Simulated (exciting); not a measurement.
# The F K edge of CsCdF₃ from the Bethe–Salpeter equation

CsCdF₃, cubic, space group Pm3̄m (No. 221), a = 4.487 Å. The absorbing F atom has two Cd at 2.24 Å as nearest neighbours. The all-electron program exciting solved the Bethe–Salpeter equation for the F K edge on LDA bands, with 44 empty bands on 3 × 3 × 3 k-points and a Lorentzian half width of 0.45 eV. The legend names which part of the interaction between the excited electron and the core hole is kept.

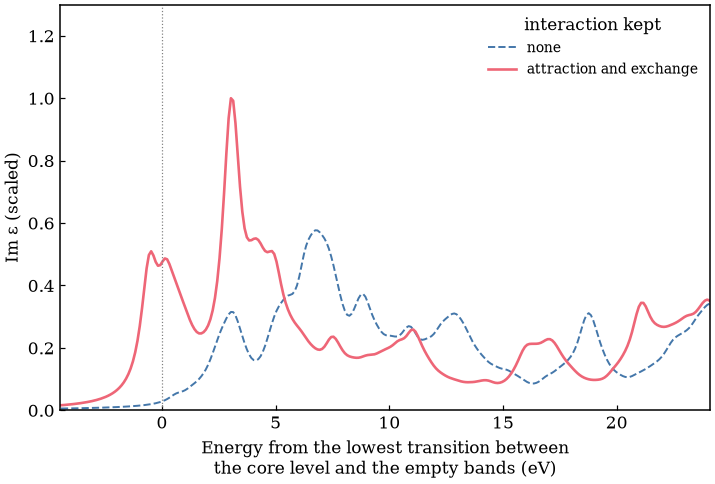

In the range drawn the curve without any interaction is highest at 6.8 eV, the one with the full interaction at 3.1 eV. Of the absorption drawn, the part below 3 eV rises from 7 to 27 %: the attraction between the electron and the hole moves weight down. The maximum at −0.5 eV lies under the onset: there the electron is bound to the core hole. On 27 k-points such energies aren't converged. With 27 k-points the small features at higher energy aren't all real. The cell comes from a calculation, not from diffraction.

Measured cost of this study's runs, whether or not they are used above (exciting, LDA, LAPW, CsCdF3, 5 atoms, k-mesh 3×3×3), on shared hosts:

| run | empty bands | hardware | runs | wall time |
| --- | --- | --- | --- | --- |
| SCF | – | 4 MPI ranks of Arm Neoverse N1 | 2 | 52 to 54 s each |
| core-level BSE | 44 | 4 MPI ranks of Arm Neoverse N1 | 1 | 14 min |
| independent-particle core spectrum, from stored matrix elements | 44 | 4 threads of Arm Neoverse N1 | 1 | 3 s |

Each time is that of one step. Some steps read the files of earlier runs, which need not all be listed here.
